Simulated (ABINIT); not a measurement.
**Single-point calculation, with input and output: Ge**

System: Ge (P-1, 2 atoms in the cell).
Method: Kohn-Sham DFT of a periodic cell, LDA, JTH PAW LDA v2.0, no spin polarisation (ABINIT 10.8.3).

The structure derives from a Materials Project entry.

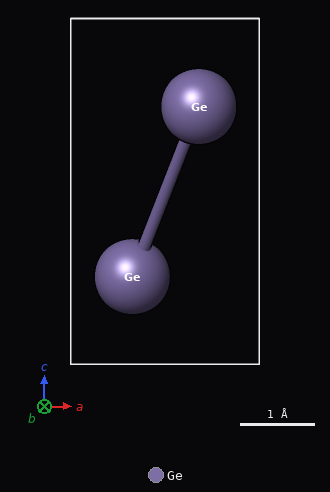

The structure (ball-and-stick view of the cell of the calculation, along the b axis). An atom can appear more than once, as a periodic image.

## The input
```
# Pseudopotentials
pp_dirpath "./"
pseudos "Ge.LDA_PW-JTH.xml"

# Structure
acell 3*1.0 Angstrom
rprim
     1.4880529250    -2.5946896100     0.0000000000
     1.4880529250     2.5946896100     0.0000000000
     0.0000000000     0.0000000000     4.7275957900
ntypat 1
znucl 32
natom 2
typat 1 1
xred
     0.3271040000     0.6793620000     0.2532250000
     0.6791040000     0.3358940000     0.7452560000
chkprim 0
chksymtnons 0
tolsym 1.0e-6

# Plane-wave basis
ecut 435.382180 eV
pawecutdg 32.0

# k points
kptopt 1
ngkpt 8 8 4
nshiftk 1
shiftk 0.0 0.0 0.0

# Exchange and correlation
ixc 7

# Bands and occupations
nband 18
occopt 3
tsmear 0.05 eV

# SCF cycle
nstep 100
tolvrs 1.0e-9

# Output
iomode 3
prtwf 0
prtden 0
prteig 0
prtebands 0
```

Command:
```bash
abinit run.abi > log 2>&1
```

## Log
```
.Version 10.8.3 of ABINIT
 Symmetries : space group P-1 (#  2); Bravais aP (primitive triclinic)
================================================================================
 Values of the parameters that define the memory need of the present run
     intxc =       0    ionmov =       0      iscf =      17    lmnmax =      18
     lnmax =       6     mgfft =      36  mpssoang =       3    mqgrid =    3001
     natom =       2  nloc_mem =       2    nspden =       1   nspinor =       1
    nsppol =       1      nsym =       2    n1xccc =       1    ntypat =       1
    occopt =       3   xclevel =       1
       mpw =         768          nfft =       20736          nkpt =         132
 PAW method is used; the additional fine FFT grid is defined by:
   mgfftf=        48    nfftf =     43200
================================================================================
================================================================================

--------------------------------------------------------------------------------
------------- Echo of variables that govern the present computation ------------
--------------------------------------------------------------------------------
 -outvars: echo values of preprocessed input variables --------
            acell      1.8897261259E+00  1.8897261259E+00  1.8897261259E+00 Bohr
              amu      7.26100000E+01
          chkprim           0
      chksymtnons           0
             ecut      1.60000000E+01 Hartree
                       outvar_i_n : Printing only first  50 k-points.
              ixc           7
                       outvar_i_n : Printing only first  50 k-points.
         kptrlatt        8    0    0      0    8    0      0    0    4
          kptrlen      3.57354451E+01
            natom           2
            nband          18
            ngfft          24      24      36
          ngfftdg          30      30      48
             nkpt         132
            nstep         100
             nsym           2
           ntypat           1
                       prtocc : prtvol=0, do not print more k-points.
           occopt           3
        pawecutdg      3.20000000E+01 Hartree
           prtden           0
        prtebands           0
           prteig           0
            prtwf           0
            rprim      1.4880529250E+00 -2.5946896100E+00  0.0000000000E+00
                       1.4880529250E+00  2.5946896100E+00  0.0000000000E+00
                       0.0000000000E+00  0.0000000000E+00  4.7275957900E+00
          spgroup           2
           tolsym      1.00000000E-06
           tolvrs      1.00000000E-09
           tsmear      1.83746611E-03 Hartree
            typat      1  1
           useylm           1
                       outvars : Printing only first  50 k-points.
           xangst      1.4976746752E+00  9.1400017264E-01  1.1971454439E+00
                       1.5103707428E+00 -8.9052342105E-01  3.5232691281E+00
            xcart      2.8301949619E+00  1.7272100053E+00  2.2622770219E+00
                       2.8541870524E+00 -1.6828453745E+00  6.6580137199E+00
             xred      3.2710400000E-01  6.7936200000E-01  2.5322500000E-01
                       6.7910400000E-01  3.3589400000E-01  7.4525600000E-01
            znucl       32.00000

================================================================================

 chkinp: Checking input parameters for consistency.

================================================================================
== DATASET  1 ==================================================================

--- !DatasetInfo
iteration_state: {dtset: 1, }
dimensions: {natom: 2, nkpt: 132, mband: 18, nsppol: 1, nspinor: 1, nspden: 1, mpw: 768, }
cutoff_energies: {ecut:  16.0, pawecutdg:  32.0, }
electrons: {nelect:   2.80000000E+01, charge:   0.00000000E+00, occopt:   3.00000000E+00, tsmear:   1.83746611E-03, }
meta: {optdriver: 0, ionmov: 0, optcell: 0, iscf: 17, paral_kgb: 0, }
...

 Exchange-correlation functional for the present dataset will be:
  LDA: Perdew-Wang 92 LSD fit to Ceperley-Alder data - ixc=7
  J.P.Perdew and Y.Wang, PRB 45, 13244 (1992)

 Real(R)+Recip(G) space primitive vectors, cartesian coordinates (Bohr,Bohr^-1):
 R(1)=  2.8120125 -4.9032527  0.0000000  G(1)=  0.1778086 -0.1019731  0.0000000
 R(2)=  2.8120125  4.9032527  0.0000000  G(2)=  0.1778086  0.1019731  0.0000000
 R(3)=  0.0000000  0.0000000  8.9338613  G(3)=  0.0000000  0.0000000  0.1119337
 Unit cell volume ucvol=  2.4636030E+02 bohr^3
 Angles (23,13,12)=  9.00000000E+01  9.00000000E+01  1.20331510E+02 degrees

 Coarse grid specifications (used for wave-functions):

 getcut: wavevector=  0.0000  0.0000  0.0000  ngfft=  24  24  36
         ecut(hartree)=     16.000   => boxcut(ratio)=   2.23789

 getcut : COMMENT -
  Note that boxcut > 2.2 ; recall that boxcut=Gcut(box)/Gcut(sphere) = 2
  is sufficient for exact treatment of convolution.
  Such a large boxcut is a waste : you could raise ecut
  e.g. ecut=   20.032555 Hartrees makes boxcut=2

 Fine grid specifications (used for densities):

 getcut: wavevector=  0.0000  0.0000  0.0000  ngfft=  30  30  48
         ecut(hartree)=     32.000   => boxcut(ratio)=   2.08538

--- Pseudopotential description ------------------------------------------------
- pspini: atom type   1  psp file is ./Ge.LDA_PW-JTH.xml
 Pseudopotential format is: paw10
 basis_size (lnmax)=  6 (lmn_size= 18), orbitals=   0   0   1   1   2   2
 Spheres core radius: rc_sph= 2.30476891
 Shapefunction is SIN type: shapef(r)=[sin(pi*r/rshp)/(pi*r/rshp)]**2
 Radius for shape functions =  1.99988291
 Compensation charge density is not taken into account in XC energy/potential

   1.08814055E+03                                ecore*ucvol(ha*bohr**3)
--------------------------------------------------------------------------------

================================================================================

--- !BeginCycle
iteration_state: {dtset: 1, }
solver: {iscf: 17, nstep: 100, nline: 4, wfoptalg: 10, }
tolerances: {tolvrs: 1.00E-09, }
...

     iter   Etot(hartree)      deltaE(h)  residm     nres2
 ETOT  1  -190.67847462568    -1.907E+02 4.581E+00 9.759E-01
 ETOT  2  -191.61888411959    -9.404E-01 8.654E-01 7.438E-02
 ETOT  3  -191.61847412013     4.100E-04 2.628E-01 2.201E-02
 ETOT  4  -191.61835319417     1.209E-04 1.387E-02 5.576E-03
 ETOT  5  -191.61829793357     5.526E-05 4.729E-02 1.835E-04
 ETOT  6  -191.61829566558     2.268E-06 4.399E-03 6.586E-06
 ETOT  7  -191.61829590408    -2.385E-07 1.292E-02 2.591E-06
 ETOT  8  -191.61829585669     4.739E-08 1.170E-03 1.703E-07
 ETOT  9  -191.61829585746    -7.780E-10 9.881E-04 1.514E-08
 ETOT 10  -191.61829585725     2.191E-10 3.602E-04 2.873E-09
 ETOT 11  -191.61829585723     1.620E-11 1.988E-04 3.511E-10

 At SCF step   11       nres2   =  3.51E-10 < tolvrs=  1.00E-09 =>converged.

 Cartesian components of stress tensor (hartree/bohr^3)
  sigma(1 1)=  1.40844334E-04  sigma(3 2)=  3.05889187E-07
  sigma(2 2)=  1.23716071E-04  sigma(3 1)=  9.31616238E-08
  sigma(3 3)= -1.42409397E-04  sigma(2 1)= -1.14039549E-06

--- !ResultsGS
iteration_state: {dtset: 1, }
comment   : Summary of ground state results
lattice_vectors:
- [  2.8120125,  -4.9032527,   0.0000000, ]
- [  2.8120125,   4.9032527,   0.0000000, ]
- [  0.0000000,   0.0000000,   8.9338613, ]
lattice_lengths: [   5.65237,    5.65237,    8.93386, ]
lattice_angles: [ 90.000,  90.000, 120.332, ] # degrees, (23, 13, 12)
lattice_volume:   2.4636030E+02
convergence: {deltae:  1.620E-11, res2:  3.511E-10, residm:  1.988E-04, diffor: null, }
etotal    :  -1.91618296E+02
entropy   :   0.00000000E+00
fermie    :   3.52178830E-01
cartesian_stress_tensor: # hartree/bohr^3
- [  1.40844334E-04,  -1.14039549E-06,   9.31616238E-08, ]
- [ -1.14039549E-06,   1.23716071E-04,   3.05889187E-07, ]
- [  9.31616238E-08,   3.05889187E-07,  -1.42409397E-04, ]
pressure_GPa:  -1.1979E+00
xred      :
- [  3.2710E-01,   6.7936E-01,   2.5322E-01, Ge]
- [  6.7910E-01,   3.3589E-01,   7.4526E-01, Ge]
cartesian_forces: # hartree/bohr
- [ -1.31270693E-04,   2.01609360E-04,  -2.17990230E-03, ]
- [  1.31270693E-04,  -2.01609360E-04,   2.17990230E-03, ]
force_length_stats: {min:   2.19313756E-03, max:   2.19313756E-03, mean:   2.19313756E-03, }
...

 Integrated electronic density in atomic spheres:
 ------------------------------------------------
 Atom  Sphere_radius  Integrated_density
    1        2.30477         12.21063284
    2        2.30477         12.20900718

================================================================================

 ----iterations are completed or convergence reached----

 Mean square residual over all n,k,spin=   30.843E-08; max=  19.875E-05
 reduced coordinates (array xred) for    2 atoms
       0.327104000000      0.679362000000      0.253225000000
       0.679104000000      0.335894000000      0.745256000000
 rms dE/dt=  1.1277E-02; max dE/dt=  1.9475E-02; dE/dt below (all hartree)
    1       0.001357676475     -0.000619406818      0.019474944751
    2      -0.001357676475      0.000619406818     -0.019474944751

 cartesian coordinates (angstrom) at end:
    1      1.49767467521305     0.91400017263938     1.19714544392275
    2      1.51037074276915    -0.89052342104810     3.52326912807224

 cartesian forces (hartree/bohr) at end:
    1     -0.00013127069310     0.00020160935970    -0.00217990230055
    2      0.00013127069310    -0.00020160935970     0.00217990230055
 frms,max,avg= 1.2662086E-03 2.1799023E-03   0.000E+00  0.000E+00  0.000E+00 h/b

 cartesian forces (eV/Angstrom) at end:
    1     -0.00675021044291     0.01036717010553    -0.11209508326659
    2      0.00675021044291    -0.01036717010553     0.11209508326659
 frms,max,avg= 6.5111062E-02 1.1209508E-01   0.000E+00  0.000E+00  0.000E+00 e/A
 length scales=  1.889726125908  1.889726125908  1.889726125908 bohr
              =  1.000000000000  1.000000000000  1.000000000000 angstroms
 Fermi (or HOMO) energy (hartree) =   0.35218   Average Vxc (hartree)=  -0.39597
 Eigenvalues (hartree) for nkpt= 132  k points:
 kpt#   1, nband= 18, wtk=  0.00391, kpt=  0.0000  0.0000  0.0000 (reduced coord)
  -0.56364   -0.56322   -0.56317   -0.56312   -0.56288   -0.56283   -0.56255   -0.56205
  -0.55981   -0.55932   -0.14874    0.06620    0.14143    0.58120    0.58811    0.64999
   0.67042    0.70890
      occupation numbers for kpt#   1
   2.00000    2.00000    2.00000    2.00000    2.00000    2.00000    2.00000    2.00000
   2.00000    2.00000    2.00000    2.00000    2.00000    0.00000    0.00000    0.00000
   0.00000    0.00000
 prteigrs : prtvol=0 or 1, do not print more k-points.

--- !EnergyTerms
iteration_state     : {dtset: 1, }
comment             : Components of total free energy in Hartree
kinetic             :  1.31225440501283E+01
hartree             :  3.33074595524450E+01
xc                  : -4.65641449741474E+00
Ewald energy        : -1.13724081112946E+02
psp_core            :  4.41686645243684E+00
local_psp           : -1.19704713285327E+02
PAW spherical_terms : -4.37966886313550E+00
internal            : -1.91618007703812E+02
'-kT*entropy'       : -2.94499897851318E-04
total_energy        : -1.91618302203710E+02
total_energy_eV     : -5.21419963306427E+03
...

--- !EnergyTermsDC
iteration_state     : {dtset: 1, }
comment             : '"Double-counting" decomposition of free energy'
band_energy         : -1.00760977167132E+01
Ewald energy        : -1.13724081112946E+02
psp_core            :  4.41686645243684E+00
xc_dc               : -3.20750655795159E+01
PAW spherical_terms : -4.01596234005934E+01
internal            : -1.91618001357331E+02
'-kT*entropy'       : -2.94499897851318E-04
total_energy_dc     : -1.91618295857229E+02
total_energy_dc_eV  : -5.21419946036772E+03
...

--- !EnergyTermsWithPAWCore
iteration_state     : {dtset: 1, }
comment             : 'Components of total free energy, including PAW core contributions'
Total energy        : -4.19215268716157E+03
Total energy DC     : -4.19215268081509E+03
Total energy (eV)   : -1.14074285972481E+05
Total energy DC (eV): -1.14074285799784E+05
...

 Cartesian components of stress tensor (hartree/bohr^3)
  sigma(1 1)=  1.40844334E-04  sigma(3 2)=  3.05889187E-07
  sigma(2 2)=  1.23716071E-04  sigma(3 1)=  9.31616238E-08
  sigma(3 3)= -1.42409397E-04  sigma(2 1)= -1.14039549E-06

-Cartesian components of stress tensor (GPa)         [Pressure= -1.1979E+00 GPa]
- sigma(1 1)=  4.14378337E+00  sigma(3 2)=  8.99957058E-03
- sigma(2 2)=  3.63985248E+00  sigma(3 1)=  2.74090960E-03
- sigma(3 3)= -4.18982913E+00  sigma(2 1)= -3.35515937E-02

== END DATASET(S) ==============================================================
================================================================================

 -outvars: echo values of variables after computation  --------
            acell      1.8897261259E+00  1.8897261259E+00  1.8897261259E+00 Bohr
           etotal     -1.9161829586E+02
            fcart     -1.3127069310E-04  2.0160935970E-04 -2.1799023005E-03
                       1.3127069310E-04 -2.0160935970E-04  2.1799023005E-03
            rprim      1.4880529250E+00 -2.5946896100E+00  0.0000000000E+00
                       1.4880529250E+00  2.5946896100E+00  0.0000000000E+00
                       0.0000000000E+00  0.0000000000E+00  4.7275957900E+00
           strten      1.4084433403E-04  1.2371607107E-04 -1.4240939749E-04
                       3.0588918665E-07  9.3161623781E-08 -1.1403954908E-06
           xangst      1.4976746752E+00  9.1400017264E-01  1.1971454439E+00
                       1.5103707428E+00 -8.9052342105E-01  3.5232691281E+00
             xred      3.2710400000E-01  6.7936200000E-01  2.5322500000E-01
                       6.7910400000E-01  3.3589400000E-01  7.4525600000E-01
 Calculation completed.
```

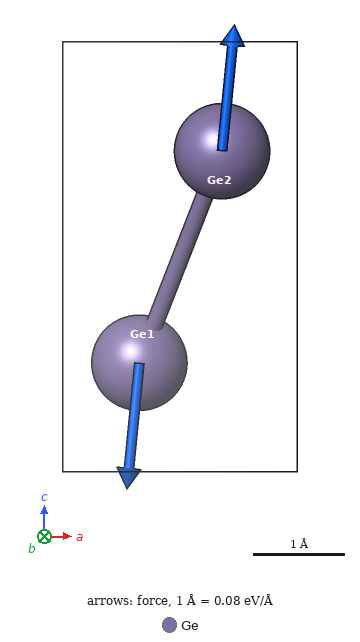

Forces on the atoms as blue arrows (ball-and-stick view of the cell of the calculation, along the b axis; atoms are numbered from 1 in the order of the input). The largest act on Ge1, Ge2 (0.11 eV/Å). The geometry is not a stationary point of this energy.

## Summary

| quantity | value |
| --- | --- |
| outcome | converged |
| space group (tolerance 0.01 Å) | P-1 (2) |
| electrons treated | 28 |
| free energy | −5214.1995 eV |
| Fermi energy | 9.583 eV |
| gap on the k-point mesh | none (metallic) |
| pressure | −1.20 GPa |
| largest force (length of the vector) | 0.113 eV/Å |
| hardware | 1 thread of Intel Xeon (Sapphire Rapids), 32 GiB of memory available, shared host |
| wall time | 47 s |
| peak memory | 0.12 GiB |

## Notes

Points of doubt noted for this run: cutoff too low for stress.
